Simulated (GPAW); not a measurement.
# MnO2: which magnetic order is lowest, part 2 of 2

Wanted: the moments of MnO2 and the energy of each order that was tried.

GPAW 26.7.0; PBE with U = 2.4 eV on Mn d; plane waves with GPAW's PAW setups, scalar-relativistic.

So far, largest spin moment in the augmentation sphere (μB): step 2 (run 1 (ferro +)) 3.01; step 3 (order 2, typed as antiferro q=(0,0,1/2) +-) 3.01.

**4. Start 3: antiferro q=(0,1/2,0) +-**

Another pattern of signs weighs the neighbour shells otherwise.

The cell is doubled to 6 atoms to hold this order. Its mesh is chosen so that both cells sample the same points.

File order3.py:

```python
import json
import numpy as np
from ase import Atoms
from ase.parallel import paropen, parprint
from gpaw import GPAW

atoms = Atoms(['Mn', 'Mn', 'O', 'O', 'O', 'O'],
    cell=[[2.85657818, 0.0, 0.0],
         [-2.85657818, 4.94773854, 0.0],
         [0.0, 0.0, 4.60137406]],
    scaled_positions=[[0.0, 0.0, 0.5],
         [0.0, 0.5, 0.5],
         [0.66666667, 0.16666666, 0.29370743],
         [0.66666667, 0.66666667, 0.29370743],
         [0.33333333, 0.33333334, 0.70629257],
         [0.33333333, 0.83333334, 0.70629257]],
    pbc=True,
    magmoms=[4.5, -4.5, 0.0, 0.0, 0.0, 0.0])
atoms.calc = GPAW(mode={'name': 'pw', 'ecut': 700},
    xc='PBE',
    kpts={'size': (8, 4, 8), 'gamma': True},
    occupations={'name': 'fermi-dirac', 'width': 0.05},
    convergence={'density': 1e-05, 'energy': 1e-05},
    maxiter=200,
    setups={'Mn': ':d,2.4'},
    symmetry={'tolerance': 1e-4},
    txt='order3.txt')
e = atoms.get_potential_energy(force_consistent=True)
res = {'free_energy': e, 'energy_sigma0': atoms.get_potential_energy(), 'fermi_energy': atoms.calc.get_fermi_level()}
res['moments'] = atoms.get_magnetic_moments().tolist()
res['total'] = atoms.get_magnetic_moment()
parprint('site moments (muB):', np.round(res['moments'], 3))
parprint(f"total moment: {res['total']:.3f} muB")
parprint(f'free energy: {e:.6f} eV')
atoms.calc.write('order3.gpw')
with paropen('results.json', 'w') as f:
    json.dump(res, f)
```

The run is started by

```console
> OMP_NUM_THREADS=1 mpirun -n 2 gpaw python order3.py > order3.log
```

The program printed:

```text
site moments (muB): [ 2.894 -2.894 -0.004  0.004  0.004 -0.004]
total moment: -0.000 muB
free energy: -46.923132 eV

--- order3.txt ---
Input parameters:
  mode=PW(ecut=700),
  convergence={'density': 1e-05, 'energy': 1e-05},
  kpts=MonkhorstPack(size=(8, 4, 8), gamma=True),
  maxiter=200,
  occupations=Occupations(name='fermi-dirac', width=0.05),
  setups={'Mn': ':d,2.4'},
  symmetry=Symmetry(tolerance=0.0001),
[...]
|         34 |        11.399 |     0.000 |        11.399 |     0.000 |
|        ... |               |           |               |           |
|         36 |        15.948 |     0.000 |        15.948 |     0.000 |

Gap: 2.155 eV
Transition (v -> c):
  (s=0, k=53, n=26, [0.25, -0.25, 0.00]) -> (s=1, k=114, n=27, [0.50, 0.00, 0.00])
Direct/indirect transitions are different
Direct gap: 2.292 eV
Transition at: (s=0->1, k=78, n=26, [0.25, 0.50, 0.12])

[key lines of the parts left out:]
Free energy:     -46.923132
Converged in 14 steps
dipole moment: (-6.623377, -11.472023, 0.000002)  # |e|*Ang
Fermi level: 4.344
```

Elapsed: 4.7 min, on 2 MPI ranks of Arm Neoverse V2, shared host; peak memory 0.94 GiB; 9.4 min of CPU time.

Spin moment in the augmentation sphere by atom:

```tsv
atom	spin moment in the augmentation sphere (μB)
Mn1	2.89
Mn2	-2.89
O3	0.00
O4	0.00
O5	0.00
O6	0.00
```

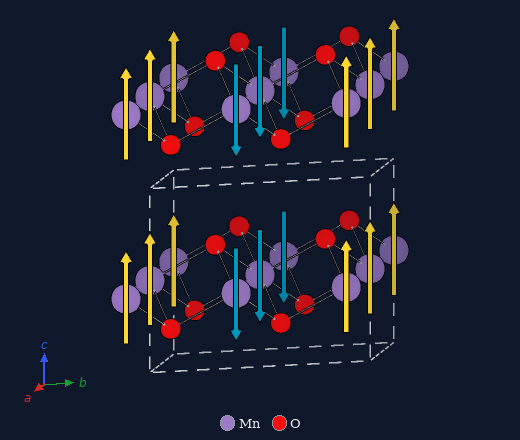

Spin moment in the augmentation sphere as arrows, the longest 2.89 μB. Up and down stand for the sign. Arrows give size and sign along the axis of quantisation, drawn up and down the page. The two directions have two colours. 2×1×2 cells are drawn. Some periodic images of atoms are drawn too.

Read from the output:

```yaml
magnetization: 0 μB
final_state: antiferromagnetic
```

It lies 32.3 meV a seeded atom over the first start, and its largest moment is 2.89 μB against 3.01 μB.

**5. Order 4, typed as antiferro q=(0,1/2,1/2) +-**

An opposed order shows whether the pairs that it reverses prefer unlike signs.

This order needs a doubled cell of 6 atoms. Its mesh is chosen so that both cells sample the same points.

order4.py is the script of step 4 with these lines changed:

```diff
@@ -9,9 +9,9 @@
          [-2.85657818, 4.94773854, 0.0],
-         [0.0, 0.0, 4.60137406]],
-    scaled_positions=[[0.0, 0.0, 0.5],
-         [0.0, 0.5, 0.5],
-         [0.66666667, 0.16666666, 0.29370743],
-         [0.66666667, 0.66666667, 0.29370743],
-         [0.33333333, 0.33333334, 0.70629257],
-         [0.33333333, 0.83333334, 0.70629257]],
+         [-1.42828909, 2.47386927, 4.60137406]],
+    scaled_positions=[[0.0, 0.75, 0.5],
+         [0.0, 0.25, 0.5],
+         [0.66666667, 0.01981295, 0.29370743],
+         [0.66666667, 0.51981295, 0.29370743],
+         [0.33333333, 0.98018705, 0.70629257],
+         [0.33333333, 0.48018705, 0.70629257]],
     pbc=True,
@@ -26,3 +26,3 @@
     symmetry={'tolerance': 1e-4},
-    txt='order3.txt')
+    txt='order4.txt')
 e = atoms.get_potential_energy(force_consistent=True)
@@ -34,3 +34,3 @@
 parprint(f'free energy: {e:.6f} eV')
-atoms.calc.write('order3.gpw')
+atoms.calc.write('order4.gpw')
 with paropen('results.json', 'w') as f:
```

The run is started by

```console
> OMP_NUM_THREADS=1 mpirun -n 2 gpaw python order4.py > order4.log
```

The program printed:

```text
site moments (muB): [ 2.894 -2.894 -0.005  0.005  0.005 -0.005]
total moment: -0.000 muB
free energy: -46.923634 eV

--- order4.txt ---
Input parameters:
  mode=PW(ecut=700),
  convergence={'density': 1e-05, 'energy': 1e-05},
  kpts=MonkhorstPack(size=(8, 4, 8), gamma=True),
  maxiter=200,
  occupations=Occupations(name='fermi-dirac', width=0.05),
  setups={'Mn': ':d,2.4'},
  symmetry=Symmetry(tolerance=0.0001),
[...]
|         34 |        11.399 |     0.000 |        11.399 |     0.000 |
|        ... |               |           |               |           |
|         36 |        15.248 |     0.000 |        15.248 |     0.000 |

Gap: 2.163 eV
Transition (v -> c):
  (s=1, k=17, n=26, [0.00, 0.50, 0.50]) -> (s=1, k=118, n=27, [0.50, 0.00, 0.50])
Direct/indirect transitions are different
Direct gap: 2.374 eV
Transition at: (s=1->0, k=76, n=26, [0.25, 0.50, -0.12])

[key lines of the parts left out:]
Free energy:     -46.923634
Converged in 13 steps
dipole moment: (-13.246730, 0.000003, 0.000002)  # |e|*Ang
Fermi level: 4.339
```

Wall time 5.1 min (2 MPI ranks); peak memory 0.95 GiB.

This step gave:

| Property | Result |
| --- | --- |
| magnetization | 0 μB |
| final state | antiferromagnetic |
| largest moment | 2.894 μB |

It lies 32.0 meV a seeded atom over the first start, and its largest moment is 2.89 μB against 3.01 μB.

**6. Run 5 (no spin polarisation)**

A run without seeds gives the energy of the state without moments.

File nospin.py:

```python
import json
import numpy as np
from ase import Atoms
from ase.parallel import paropen, parprint
from gpaw import GPAW

atoms = Atoms(['Mn', 'O', 'O'],
    cell=[[2.85657818, 0.0, 0.0],
         [-1.42828909, 2.47386927, 0.0],
         [0.0, 0.0, 4.60137406]],
    scaled_positions=[[0.0, 0.0, 0.5],
         [0.66666667, 0.33333333, 0.29370743],
         [0.33333333, 0.66666667, 0.70629257]],
    pbc=True)
atoms.calc = GPAW(mode={'name': 'pw', 'ecut': 700},
    xc='PBE',
    kpts={'size': (8, 8, 8), 'gamma': True},
    occupations={'name': 'fermi-dirac', 'width': 0.05},
    convergence={'density': 1e-05, 'energy': 1e-05},
    maxiter=200,
    setups={'Mn': ':d,2.4'},
    symmetry={'tolerance': 1e-4},
    txt='nospin.txt')
e = atoms.get_potential_energy(force_consistent=True)
res = {'free_energy': e, 'energy_sigma0': atoms.get_potential_energy(), 'fermi_energy': atoms.calc.get_fermi_level()}
parprint(f'free energy: {e:.6f} eV')
atoms.calc.write('nospin.gpw')
with paropen('results.json', 'w') as f:
    json.dump(res, f)
```

The run is started by

```console
> OMP_NUM_THREADS=1 mpirun -n 2 gpaw python nospin.py > nospin.log
```

The program printed:

```text
free energy: -20.809316 eV

--- nospin.txt ---
Input parameters:
  mode=PW(ecut=700),
  convergence={'density': 1e-05, 'energy': 1e-05},
  kpts=MonkhorstPack(size=(8, 8, 8), gamma=True),
  maxiter=200,
  occupations=Occupations(name='fermi-dirac', width=0.05),
  setups={'Mn': ':d,2.4'},
  symmetry=Symmetry(tolerance=0.0001),
  xc=XC(name='PBE')

Diagonalizing LCAO Hamiltonian
Converting LCAO to pw mode

        O

[...]
|          0 |       -75.670 |     2.000 |
|        ... |               |           |
|          6 |        -1.982 |     2.000 |
|          7 |        -1.290 |     2.000 |
|          8 |        -1.290 |     2.000 |
|          9 |         2.444 |     2.000 |
[...]
|         17 |        11.258 |     0.000 |
|         18 |        14.636 |     0.000 |
|         19 |        18.965 |     0.000 |
|         20 |        24.015 |     0.000 |

No gap
No difference between direct/indirect transitions

[key lines of the parts left out:]
Free energy:     -20.809316
Converged in 13 steps
dipole moment: (-3.302965, -5.720904, 0.000001)  # |e|*Ang
Fermi level: 4.058
```

Elapsed: 21 s, on 2 MPI ranks; peak memory 0.38 GiB.

Numbers from this step:

* final state: non-magnetic (no spin polarisation)

It lies 2685 meV a seeded atom over the first start.

**7. The states side by side**

These are free energies at a smearing of 0.05 eV, so its entropy term is in the differences. They are divided by the number of seeded atoms, so that cells of unlike size compare. Wavevectors q in the names are fractions of the reciprocal vectors of the first run's cell.

Orders:

```tsv
start	final state	typed order kept	energy over the lowest (meV a seeded atom)	largest site moment (μB)	net moment (μB a primitive cell)	mesh matched	CPU time (s)
ferro +	ferromagnetic	yes	0	3.011	3	yes	70.2
antiferro q=(0,0,1/2) +-	antiferromagnetic	yes	0.6718	3.009	0	yes	138.3
antiferro q=(0,1/2,0) +-	antiferromagnetic	yes	32.27	2.894	0	yes	565.2
antiferro q=(0,1/2,1/2) +-	antiferromagnetic	yes	32.02	2.894	0	yes	617
no spin polarisation	non-magnetic	-	2685	0	0	yes	42.78
```

**8. What came out**

| Item | Value |
| --- | --- |
| lowest state found | ferromagnetic (typed ferro +) |
| largest site moment | 3.01 μB |
| next state | antiferromagnetic, 0.672 meV a seeded atom higher |
| run without spin seeds, over the lowest | 2685 meV a seeded atom |

The lowest state found is ferromagnetic, reached from the start ferro +, with moments up to 3.01 μB. The two lowest states lie so close that the mesh, the functional or spin–orbit coupling could swap them. Under a U a spinless open shell is left with part-filled orbitals, which the U penalises, so its energy is no clean measure of what the moments gain. Only 5 starts are shown; other collinear patterns, canted and longer-period orders are not.

[Logs and program files are shortened in this print: banners, set-up blocks, solver, clock and traceback lines can be left out without a mark of their own.]

[Logs are printed without paths, hosts, clocks, repeated set-up lines and the standing remarks that a program may print on its own settings, such as how far it seeks lower states.]

[Hosts, paths, dates, database ids (printed as entryN), source tags and the programs' standing remarks are cut or masked in the printed files.]

[Where a cell is said to come from a database of computed structures, the database is the Materials Project.]
